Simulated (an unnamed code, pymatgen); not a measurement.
# The cell of SnTe by eight functionals, against the measured one

SnTe (space group Fm3̄m, No. 225), with a = 6.320 Å, as measured (Russian Journal of Inorganic Chemistry 31, 729 (1986)). The cell and the atoms were relaxed at zero pressure with eight functionals in the unnamed code.

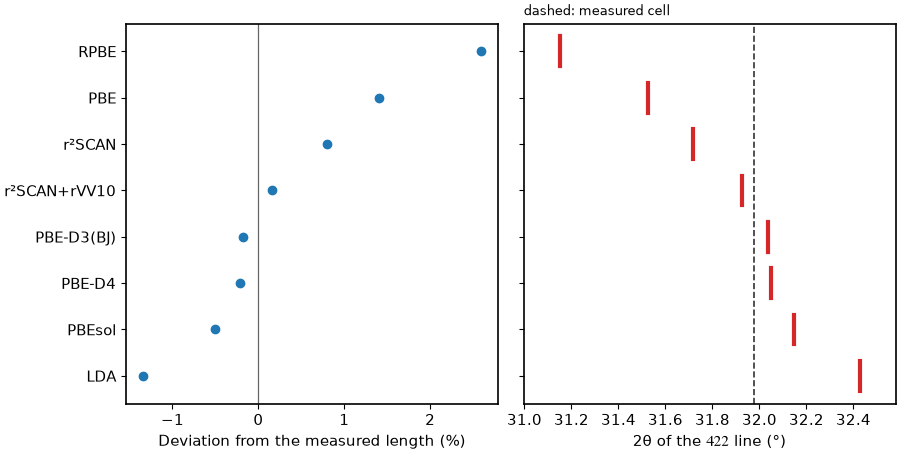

PBE-D3(BJ) and r²SCAN+rVV10 come closest to the measured volume (−0.5 % and +0.5 %); LDA gives the smallest cell (−4.0 %) and RPBE the largest (+8.0 %). LDA, PBEsol and PBE follow in their usual order: LDA binds most strongly, PBE least. The dispersion correction in PBE-D4 makes the cell's volume 4.7 % smaller than with PBE alone. In a powder pattern that matters: with Mo Kα radiation (0.7107 Å) the (422) line stands at 31.98° for the measured cell and between 31.15° and 32.43° for the computed ones, a smaller cell giving the larger angle. The computed cells leave out thermal expansion and zero-point motion, which usually make a real cell slightly larger; the temperature of the measurement isn't recorded.

| functional | a (Å) | volume (%) |
| --- | --- | --- |
| measured | 6.320 |  |
| LDA | 6.235 | −4.0 |
| PBEsol | 6.288 | −1.5 |
| PBE-D4 | 6.306 | −0.7 |
| PBE-D3(BJ) | 6.309 | −0.5 |
| r²SCAN+rVV10 | 6.330 | +0.5 |
| r²SCAN | 6.371 | +2.4 |
| PBE | 6.409 | +4.3 |
| RPBE | 6.484 | +8.0 |

What the underlying runs cost (SnTe), on shared hosts:

| program | run | level | atoms | k-mesh | cutoff | hardware | wall time |
| --- | --- | --- | --- | --- | --- | --- | --- |
| pymatgen | X-ray powder pattern | – | – | – | – | 4 threads of Arm Neoverse V2 | 1.6 s |
| unnamed code | cell relaxation | PBE | 2 | 9×9×9 | 420 eV | 4 threads of Intel Xeon Platinum 8259CL at 2.50GHz (Skylake/Cascade Lake) | 4.5 s |
| unnamed code | cell relaxation | LDA | 2 | 9×9×9 | 420 eV | 4 threads of Intel Xeon Platinum 8259CL at 2.50GHz (Skylake/Cascade Lake) | 4.3 s |
| unnamed code | cell relaxation | PBEsol | 2 | 9×9×9 | 420 eV | 4 threads of Intel Xeon Platinum 8259CL at 2.50GHz (Skylake/Cascade Lake) | 3.7 s |
| unnamed code | cell relaxation | PBE-D3(BJ) | 2 | 9×9×9 | 420 eV | 4 threads of Intel Xeon Platinum 8259CL at 2.50GHz (Skylake/Cascade Lake) | 3.3 s |
| unnamed code | cell relaxation | PBE-D4 | 2 | 9×9×9 | 420 eV | 4 threads of Intel Xeon Platinum 8259CL at 2.50GHz (Skylake/Cascade Lake) | 3.5 s |
| unnamed code | cell relaxation | RPBE | 2 | 9×9×9 | 420 eV | 4 threads of Intel Xeon Platinum 8259CL at 2.50GHz (Skylake/Cascade Lake) | 3.8 s |
| unnamed code | cell relaxation | r2SCAN | 2 | 9×9×9 | 500 eV | 4 threads of Intel Xeon Platinum 8259CL at 2.50GHz (Skylake/Cascade Lake) | 7.3 s |
| unnamed code | cell relaxation | r2SCAN+rVV10 | 2 | 9×9×9 | 500 eV | 4 threads of Intel Xeon Platinum 8259CL at 2.50GHz (Skylake/Cascade Lake) | 13 s |
